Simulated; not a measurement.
Run report: LiGa, single-point calculation

System: LiGa (Fd-3m, 4 atoms in the cell).
Method: DFT PBE, scalar-relativistic, plane waves, PAW, no spin polarisation.

The structure derives from an entry of the Crystallography Open Database. Figures and captions count atoms from 1; the log counts them from 0 in places.

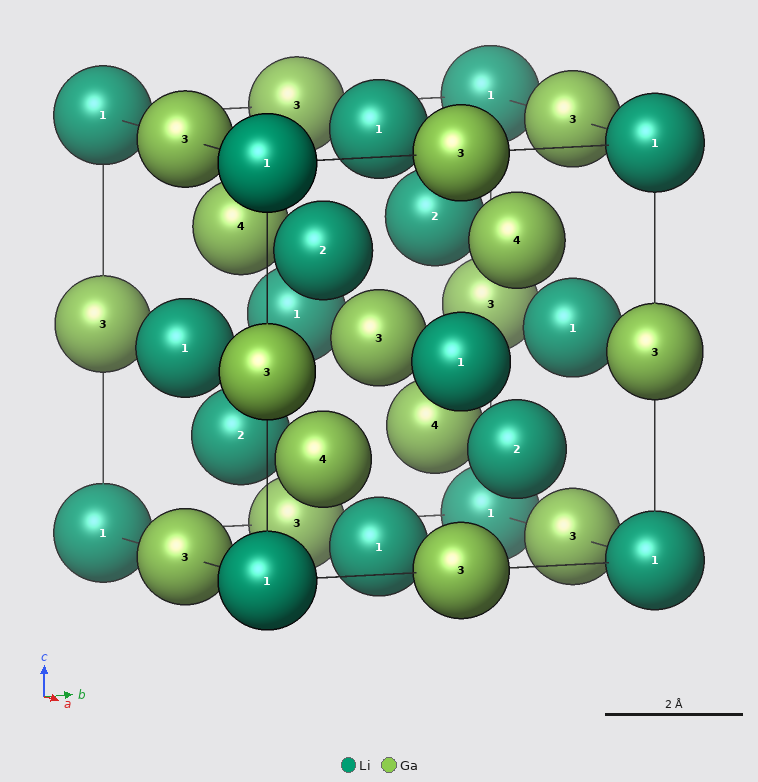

*The input geometry (spheres-only view of the cell 4 times as large as that of the calculation, set on its symmetry axes, seen slightly off an axis; atoms are numbered from 1 in the order of the input). An atom can appear more than once, as a periodic image.*

Key numbers:

```csv
quantity,value
outcome,converged
space group (tolerance 0.01 Å),Fd-3m (227)
electrons treated,32
free energy,−7976.7036 eV
Fermi energy,8.515 eV
gap on the k-point mesh,none (metallic)
pressure,1.84 GPa
largest force (length of the vector),under 0.001 eV/Å
hardware,"4 threads of Arm Neoverse V2, 112 GiB of memory available, shared host"
wall time,0.81 s (CPU time 2.8 s)
peak memory,0.37 GiB
```

Input file:
```yaml
crystal:
  lattice:
    - [0.0, 3.0844994534, 3.0844994534]
    - [3.0844994534, 0.0, 3.0844994534]
    - [3.0844994534, 3.0844994534, 0.0]
  atoms:
    - { symbol: Li, position: [0.0, 0.0, 0.0] }
    - { symbol: Li, position: [0.25, 0.25, 0.25] }
    - { symbol: Ga, position: [0.5, 0.5, 0.5] }
    - { symbol: Ga, position: [0.75, 0.75, 0.75] }
basis:
  ecutwfc: 420
  ecutrho_ratio: 4
kpoints:
  mp_grid: { grid: [10, 10, 10] }
hamiltonian:
  xc: pbe
scf:
  occupations: { method: gaussian, width: 0.05 }
output:
  forces: true
  stress: true
  eigenvalues: true
```

Launched with:
```bash
dft run input.yaml --threads 4 --pin off --max-ram 9216MiB --backend cpu --events-out ev --progress --plain --runs-dir out
```

What the program printed:
```
Engine: dft, aarch64-unknown-linux-gnu
Pseudopotentials: kind: paw
Pseudopotential: Li, paw, valence charge 3, recommended cutoff 420 eV (normal), Li.paw
Pseudopotential: Ga, paw, valence charge 13, recommended cutoff 420 eV (normal), Ga.paw
Functional definition: PBE
  parameter kappa = 0.804
  parameter beta = 0.06672455060314922
  exchange = pbe_x(kappa = kappa, mu = beta*pi^2/3)
  correlation = pbe_c(beta = beta)
Crystal: 4 atoms, lattice volume = 58.693 Å³
Basis set: ecut = 420 eV, 1139 PW (Γ), exchange–correlation on 60×60×60 points (8 copies of the dense FFT grid, shifted against one another)
Bands: 20, of which v1, the nominal top of the filled ones, is band 16 counted from 1 (15 counted from 0)
Symmetry: 48 space group operations
Space group: Fd-3m (ITA 227), of the structure as read, at distance tolerance 3.9e-5 Å
k-points: 47 of 1000
Non-local potential: Li, projectors of the file, l = 0: 3, l = 1: 2, l = 2: 1
Non-local potential: Ga, projectors of the file, l = 0: 2, l = 1: 2, l = 2: 3, l = 3: 1
PAW form: soft (Blöchl's): semilocal exchange-correlation on the pseudo side does not see the compensation charge
PAW one-centre angular grid: Li, 110 points (default); XC on 64 Gauss nodes
PAW one-centre angular grid: Ga, 590 points (default); XC on 64 Gauss nodes
Initial density: superposition of atomic densities (neutral atoms: chi_scale 0, normalization atom), corrected by the library's trained network
Initial wavefunctions: pseudopotential atomic-orbital guess
Functional: x = pbe(κ = 0.804, μ = 0.2195149727645171), c = pbe(β = 0.06672455060314922)
SCF iter   1: F=—  HF=-7976.704483 eV  |F-HF|=—  |Δ(HF+E_count)|=         —  Δρ=1.74e-3  dr2=1.57e-3  ethr=1.77e-3  ⟨swp⟩=5.5  Hψ=4050  notcnv=0
preconditioner: auto → Kerker (q_TF=auto, 2.466 Å⁻¹)  [metal: Δε(μ)=0.012 eV  Ē_g=15.053 eV  σ=0.050 eV  W_gap=0.14  n_scr=14 (ndim 8)  ℏωp=25.6 eV  f_vac=0.000  D(μ)=1.41/eV (n_scr^D=14)]
SCF iter   2: F=—  HF=-7976.703798 eV  |F-HF|=—  |Δ(HF+E_count)|=   6.85e-4  Δρ=1.47e-3  dr2=9.62e-4  ethr=4.90e-6  ⟨swp⟩=2.0  Hψ=1838  notcnv=0  defer=1
SCF iter   3: F=—  HF=-7976.703731 eV  |F-HF|=—  |Δ(HF+E_count)|=   6.65e-5  Δρ=6.36e-4  dr2=3.15e-4  ethr=3.01e-6  ⟨swp⟩=2.0  Hψ=1403  notcnv=0  defer=1
SCF iter   4: F=—  HF=-7976.703648 eV  |F-HF|=—  |Δ(HF+E_count)|=   8.35e-5  Δρ=2.43e-4  dr2=1.81e-5  ethr=9.85e-7  ⟨swp⟩=2.0  Hψ=1126  notcnv=0  defer=1
SCF iter   5: F=—  HF=-7976.703639 eV  |F-HF|=—  |Δ(HF+E_count)|=   8.52e-6  Δρ=3.90e-5  dr2=1.75e-6  ethr=5.66e-8  ⟨swp⟩=2.0  Hψ=1436  notcnv=0  defer=1
SCF iter   6: F=—  HF=-7976.703639 eV  |F-HF|=—  |Δ(HF+E_count)|=   6.45e-7  Δρ=1.94e-5  dr2=1.04e-7  ethr=5.48e-9  ⟨swp⟩=2.0  Hψ=1525  notcnv=0  defer=1
SCF iter   7: F=-7976.703639 eV  HF=-7976.703639 eV  |F-HF|=7.47e-9  |Δ(HF+E_count)|=   6.43e-9  Δρ=5.11e-6  dr2=9.54e-9  ethr=3.13e-10  ⟨swp⟩=4.1  Hψ=3278  notcnv=0
SCF 1 converged in 7 iterations: F = -7976.703639 eV  dr2 = 9.54e-9
  greatest PAW one-centre occupation: 1.000 electrons in one spin orbital (limit 2), on the Li atom at site 1 (counted from 0), in its partial waves of l = 0
```

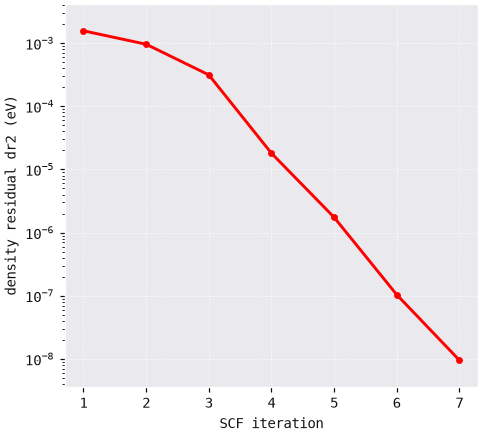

*Convergence of the self-consistent field: density residual dr2 against the SCF iteration.*

The residual falls at every step.

```
SCF converged after 7 iterations
Free energy (F): -7976.703639 eV
Harris-Foulkes:  -7976.703639 eV  (|F-HF|=7.47e-9)
Internal energy: -7976.701925 eV  (E = F + TS)
E sigma→0 (E₀):  -7976.702782 eV
Entropy (-TS):   -0.001714 eV (-0.428 meV/atom)
Fermi energy:    8.514540 eV
--- Per-component energies (eV) ---
  E_band       = -264.565057
  E_kinetic    = 277.250951
  E_local      = -4212.821630  (includes V_loc(G=0)·N_el)
  E_nonlocal   = 778.986637
  E_hartree    = 1939.559084
  E_xc         = -161.381821
  E_vxc        = -145.936354  (∫ρ·V_xc dr)
  E_paw        = -4015.741211  (= ΣΔE_a)
  E_vpaw       = -841.168372  (= ΣTr[D̂ρ^β])
  E_aug_tail   = -0.000234  (compensation charges beyond the density's cutoff)
  E_ewald      = -2582.553702
  E_smearing   = -0.001714  (= −TS)
  E_closure    = -0.000000  (closes the sum)
  Σ components = -7976.703639   (vs F -7976.703639, Δ=0.00e0)
--- Forces (eV/Å), atoms counted from 1 ---
  atom   1  Li     0.00000000     0.00000000     0.00000000
  atom   2  Li     0.00000000     0.00000000    -0.00000000
  atom   3  Ga     0.00000000    -0.00000000     0.00000000
  atom   4  Ga     0.00000000     0.00000000     0.00000000
  max |Σ_I F_I| component: 9.25e-17 eV/Å
--- Stress (GPa, compression-positive) ---
        1.835581       0.000000      -0.000000
        0.000000       1.835581       0.000000
       -0.000000      -0.000000       1.835581
  P = ⅓ Tr σ = 1.8356 GPa (18.356 kbar)
--- Band table (eV; the first three rows and the last of 47) ---
  k-point 0: bands = ["-38.8566", "-38.8034", "-7.0644", "-7.0644", "-7.0644", "-7.0415", "-7.0415", "-6.8204", "-6.8204", "-6.8204", "-6.7710", "-6.7710", "-2.0339", "8.9881", "8.9881", "8.9881", "9.1545", "9.5122", "9.5122", "9.5122"]
  k-point 1: bands = ["-38.8556", "-38.8044", "-7.0739", "-7.0739", "-7.0628", "-7.0290", "-7.0290", "-6.8240", "-6.8240", "-6.8225", "-6.7684", "-6.7684", "-1.9366", "7.1872", "8.5083", "8.5083", "9.1952", "10.0899", "10.0899", "11.2017"]
  k-point 2: bands = ["-38.8528", "-38.8071", "-7.0842", "-7.0842", "-7.0589", "-7.0121", "-7.0121", "-6.8304", "-6.8304", "-6.8277", "-6.7640", "-6.7640", "-1.6494", "5.4061", "8.0104", "8.0104", "8.9378", "10.4393", "10.4393", "12.2009"]
  k-point 46: bands = ["-38.8297", "-38.8297", "-7.1147", "-7.1147", "-6.9846", "-6.9846", "-6.9128", "-6.9128", "-6.8725", "-6.8725", "-6.7299", "-6.7299", "1.2857", "1.2857", "4.6885", "4.6885", "10.2600", "10.2600", "12.7878", "12.7878"]
```
